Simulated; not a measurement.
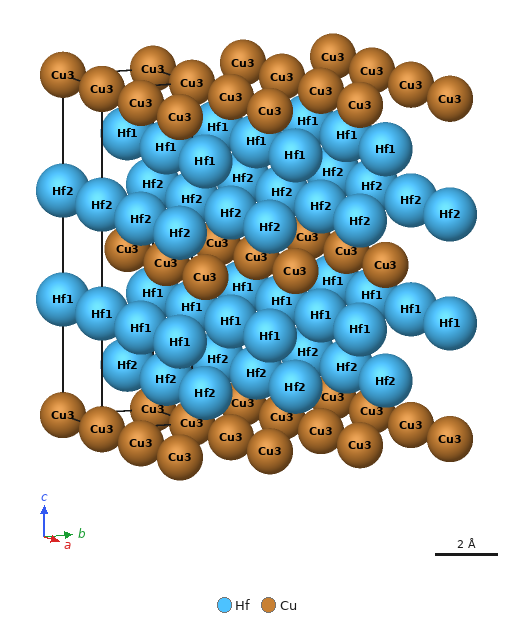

Fig. 1: The structure (spheres-only view of the cell 2 times as large as that of the calculation, set on its symmetry axes, repeated 3 × 3 × 1, seen slightly off an axis; atoms are numbered from 1 in the order of the input).

**Hf₂Cu: a changed input and its effect**

System: Hf₂Cu (3 atoms in the cell).
Method of run 1: DFT PBE, scalar-relativistic, plane waves, PAW, no spin polarisation.

The structure derives from an entry of the Crystallography Open Database. Text and figures count atoms from 1; the logs count them from 0 in places.

## Input file, run 1
```yaml
crystal:
  lattice:
    - [-1.58475, 1.58475, 5.56665]
    - [1.58475, -1.58475, 5.56665]
    - [1.58475, 1.58475, -5.56665]
  atoms:
    - { symbol: Hf, position: [0.34, 0.34, 0.0] }
    - { symbol: Hf, position: [0.66, 0.66, 0.0] }
    - { symbol: Cu, position: [0.0, 0.0, 0.0] }
basis:
  ecutwfc: 420
kpoints:
  mp_grid: { grid: [8, 8, 8] }
hamiltonian:
  xc: pbe
scf:
  occupations: { method: gaussian, width: 0.1 }
output:
  forces: true
  stress: true
  eigenvalues: true
```

Launched with:
```bash
dft run input.yaml --threads 1 --pin off --max-ram 2560MiB --backend cpu --events-out ev --progress --plain --runs-dir out
```

Hardware: 1 thread of Arm Neoverse N1, 90 GiB of memory available, shared host.

## Output, shortened to warnings, some set-up lines, iterations and results (run 1)
```
Basis set: ecut = 420 eV, 1087 PW (Γ), FFT grids on a1+a3, a2+a3, a3, exchange–correlation on 48×48×90 points (8 copies of the dense FFT grid, shifted against one another)
Symmetry: 16 space group operations
k-points: 59 of 512
Initial density: superposition of atomic densities (neutral atoms: chi_scale 0, normalization atom), corrected by the library's trained network
[...]
SCF iter   1: F=—  HF=-38068.358579 eV  |F-HF|=—  |Δ(HF+E_count)|=         —  Δρ=7.17e-3  dr2=4.85e-2  ethr=1.77e-3  ⟨swp⟩=5.6  Hψ=7928  notcnv=0
SCF iter   2: F=—  HF=-38068.353985 eV  |F-HF|=—  |Δ(HF+E_count)|=   4.59e-3  Δρ=2.65e-3  dr2=9.52e-3  ethr=6.83e-5  ⟨swp⟩=1.5  Hψ=3092  notcnv=0
SCF iter   3: F=—  HF=-38068.353052 eV  |F-HF|=—  |Δ(HF+E_count)|=   9.33e-4  Δρ=1.85e-3  dr2=2.59e-3  ethr=1.34e-5  ⟨swp⟩=2.0  Hψ=2944  notcnv=0
SCF iter   4: F=—  HF=-38068.352732 eV  |F-HF|=—  |Δ(HF+E_count)|=   3.21e-4  Δρ=3.02e-4  dr2=4.29e-5  ethr=3.65e-6  ⟨swp⟩=2.0  Hψ=2981  notcnv=0
SCF iter   5: F=—  HF=-38068.352742 eV  |F-HF|=—  |Δ(HF+E_count)|=   1.04e-5  Δρ=2.17e-4  dr2=1.93e-5  ethr=6.04e-8  ⟨swp⟩=2.6  Hψ=4492  notcnv=0
SCF iter   6: F=—  HF=-38068.352727 eV  |F-HF|=—  |Δ(HF+E_count)|=   1.51e-5  Δρ=5.81e-5  dr2=2.19e-6  ethr=2.72e-8  ⟨swp⟩=2.0  Hψ=4240  notcnv=0
SCF iter   7: F=—  HF=-38068.352728 eV  |F-HF|=—  |Δ(HF+E_count)|=   9.19e-7  Δρ=2.32e-5  dr2=3.77e-7  ethr=3.09e-9  ⟨swp⟩=2.2  Hψ=4369  notcnv=0
SCF iter   8: F=-38068.352728 eV  HF=-38068.352728 eV  |F-HF|=1.56e-8  |Δ(HF+E_count)|=   3.05e-8  Δρ=7.06e-6  dr2=3.24e-8  ethr=1.41e-10  ⟨swp⟩=11.1  Hψ=12917  notcnv=0
SCF 1 converged in 8 iterations: F = -38068.352728 eV  dr2 = 3.24e-8
SCF converged after 8 iterations
Free energy (F): -38068.352728 eV
Harris-Foulkes:  -38068.352728 eV  (|F-HF|=1.56e-8)
Internal energy: -38068.347974 eV  (E = F + TS)
E sigma→0 (E₀):  -38068.350351 eV
Entropy (-TS):   -0.004753 eV (-1.584 meV/atom)
Fermi energy:    19.439750 eV
--- Per-component energies (eV) ---
  E_band       = -263.227056
  E_kinetic    = 1149.025235
  E_local      = -14121.433147  (includes V_loc(G=0)·N_el)
  E_nonlocal   = -2102.966290
  E_hartree    = 6532.048818
  E_xc         = -690.744213
  E_vxc        = -649.207671  (∫ρ·V_xc dr)
  E_paw        = -15515.510346  (= ΣΔE_a)
  E_vpaw       = 2397.265167  (= ΣTr[D̂ρ^β])
  E_aug_tail   = 0.000271  (compensation charges beyond the density's cutoff)
  E_ewald      = -13318.768303
  E_smearing   = -0.004753  (= −TS)
  E_closure    = -0.000000  (closes the sum)
  Σ components = -38068.352728   (vs F -38068.352728, Δ=0.00e0)
--- Forces (eV/Å), atoms counted from 1 ---
  atom   1  Hf    -0.00000000     0.00000000     0.68320007
  atom   2  Hf     0.00000000     0.00000000    -0.68320007
  atom   3  Cu     0.00000000     0.00000000    -0.00000000
  max |Σ_I F_I| component: 4.44e-16 eV/Å
--- Stress (GPa, compression-positive) ---
        1.975580       0.000000      -0.000000
        0.000000       1.975580       0.000000
       -0.000000       0.000000       2.726083
  P = ⅓ Tr σ = 2.2257 GPa (22.257 kbar)
```

The input of run 2 differs as follows (lines with − go, lines with + come):
```diff
-  mp_grid: { grid: [8, 8, 8] }
+  mp_grid: { grid: [18, 18, 18] }
+  populations: true
```

Predict how the results change.

The free energy of run 2 is 0.17 meV per atom higher, which measures how much it depends on this numerical setting. The largest force goes from 0.683 to 0.711 eV/Å. The number of SCF iterations is the same. The irreducible k-points go from 59 to 480. On the same kind of shared host run 2 took about 10 times as long.

## Output, shortened to warnings, some set-up lines, iterations and results (run 2)
```
Basis set: ecut = 420 eV, 1087 PW (Γ), FFT grids on a1+a3, a2+a3, a3, exchange–correlation on 48×48×90 points (8 copies of the dense FFT grid, shifted against one another)
Symmetry: 16 space group operations
k-points: 480 of 5832
Initial density: superposition of atomic densities (neutral atoms: chi_scale 0, normalization atom), corrected by the library's trained network
[...]
SCF iter   1: F=—  HF=-38068.357095 eV  |F-HF|=—  |Δ(HF+E_count)|=         —  Δρ=6.69e-3  dr2=4.25e-2  ethr=1.77e-3  ⟨swp⟩=5.6  Hψ=64473  notcnv=0  defer=1
SCF iter   2: F=—  HF=-38068.354261 eV  |F-HF|=—  |Δ(HF+E_count)|=   2.83e-3  Δρ=2.80e-3  dr2=1.36e-2  ethr=5.98e-5  ⟨swp⟩=1.5  Hψ=25357  notcnv=0  defer=3
SCF iter   3: F=—  HF=-38068.352953 eV  |F-HF|=—  |Δ(HF+E_count)|=   1.31e-3  Δρ=2.25e-3  dr2=5.51e-3  ethr=1.92e-5  ⟨swp⟩=2.0  Hψ=23311  notcnv=0  defer=3
SCF iter   4: F=—  HF=-38068.352245 eV  |F-HF|=—  |Δ(HF+E_count)|=   7.08e-4  Δρ=4.44e-4  dr2=1.63e-4  ethr=7.76e-6  ⟨swp⟩=2.0  Hψ=23190  notcnv=0  defer=3
SCF iter   5: F=—  HF=-38068.352274 eV  |F-HF|=—  |Δ(HF+E_count)|=   2.91e-5  Δρ=3.12e-4  dr2=4.51e-5  ethr=2.30e-7  ⟨swp⟩=2.2  Hψ=35075  notcnv=0  defer=3
SCF iter   6: F=—  HF=-38068.352214 eV  |F-HF|=—  |Δ(HF+E_count)|=   6.00e-5  Δρ=9.43e-5  dr2=5.12e-6  ethr=6.36e-8  ⟨swp⟩=2.4  Hψ=35555  notcnv=0  defer=3
SCF iter   7: F=—  HF=-38068.352209 eV  |F-HF|=—  |Δ(HF+E_count)|=   4.82e-6  Δρ=4.32e-5  dr2=1.14e-6  ethr=7.21e-9  ⟨swp⟩=2.3  Hψ=36382  notcnv=0  defer=3
SCF iter   8: F=-38068.352209 eV  HF=-38068.352209 eV  |F-HF|=5.32e-8  |Δ(HF+E_count)|=   7.40e-8  Δρ=1.16e-5  dr2=5.85e-8  ethr=1.41e-10  ⟨swp⟩=10.3  Hψ=121507  notcnv=0
SCF 1 converged in 8 iterations: F = -38068.352209 eV  dr2 = 5.85e-8
SCF converged after 8 iterations
Free energy (F): -38068.352209 eV
Harris-Foulkes:  -38068.352209 eV  (|F-HF|=5.32e-8)
Internal energy: -38068.345255 eV  (E = F + TS)
E sigma→0 (E₀):  -38068.348732 eV
Entropy (-TS):   -0.006955 eV (-2.318 meV/atom)
Fermi energy:    19.486414 eV
--- Per-component energies (eV) ---
  E_band       = -263.102261
  E_kinetic    = 1149.059066
  E_local      = -14121.666268  (includes V_loc(G=0)·N_el)
  E_nonlocal   = -2102.905870
  E_hartree    = 6532.241414
  E_xc         = -690.747341
  E_vxc        = -649.211318  (∫ρ·V_xc dr)
  E_paw        = -15515.558224  (= ΣΔE_a)
  E_vpaw       = 2397.156977  (= ΣTr[D̂ρ^β])
  E_aug_tail   = 0.000271  (compensation charges beyond the density's cutoff)
  E_ewald      = -13318.768303
  E_smearing   = -0.006955  (= −TS)
  E_closure    = -0.000000  (closes the sum)
  Σ components = -38068.352209   (vs F -38068.352209, Δ=0.00e0)
--- Forces (eV/Å), atoms counted from 1 ---
  atom   1  Hf    -0.00000000     0.00000000     0.71117170
  atom   2  Hf     0.00000000     0.00000000    -0.71117170
  atom   3  Cu     0.00000000     0.00000000    -0.00000000
  max |Σ_I F_I| component: 1.11e-16 eV/Å
--- Stress (GPa, compression-positive) ---
        2.034791       0.000000      -0.000000
        0.000000       2.034791       0.000000
       -0.000000       0.000000       2.542681
  P = ⅓ Tr σ = 2.2041 GPa (22.041 kbar)
--- Löwdin populations: 3 sites ---
  site symbol       q [e]
     0     Hf     26.0378
     1     Hf     26.0378
     2     Cu     18.6021
  spilling = 0.004541 (of n_electrons = 71.000000)
```

## The two runs side by side

| quantity | run 1 | run 2 |
| --- | --- | --- |
| outcome | converged | converged |
| free energy per atom (eV) | −12689.4509 | −12689.4507 |
| energy per atom, smearing taken to zero (eV) | −12689.4501 | −12689.4496 |
| gap on the mesh (eV) | 0.00 | 0.00 |
| pressure (GPa) | 2.23 | 2.20 |
| largest force (eV/Å) | 0.683 | 0.711 |
| SCF iterations | 8 | 8 |
| irreducible k-points | 59 | 480 |
| plane waves at Γ | 1087 | 1087 |
| wall time (shared host) | 15 s | 2.4 min |

For both runs: Spin–orbit coupling is left out, which matters for Hf.
